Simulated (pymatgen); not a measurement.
# Which form of Al₂Ru?

Al₂Ru is shown here in two structures: tetragonal I4/mmm with a = 3.121 Å and c = 8.444 Å, and orthorhombic Fddd with a = 4.705 Å, b = 7.980 Å and c = 8.783 Å; both cells were computed by DFT. Both patterns are computed, not measured: kinematic X-ray intensities for X-rays of 0.4959 Å from 0° to 20°, with the atoms at rest and neutral spherical atoms. Lines under 1 % of the strongest are left out.

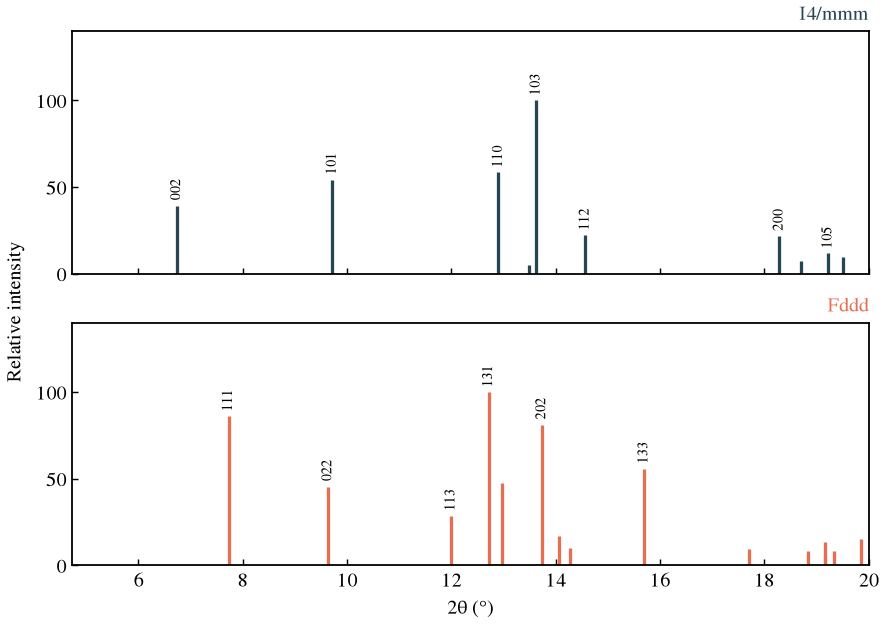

A line at 6.73° (39 %) points to I4/mmm: Fddd has none within 0.6° of it. A line at 7.73° (86 %) points to Fddd: I4/mmm has none within 0.6° of it. Both take about 13.7 Å³ an atom, so the density would hardly tell them apart. The simulation doesn't tell which of the two is stable.

Wall times of the underlying runs (pymatgen, X-ray powder pattern, Al2Ru): 2 runs, 1.2 to 1.7 s each, on 1 thread of Intel Xeon 6975P-C (Granite Rapids), shared host.
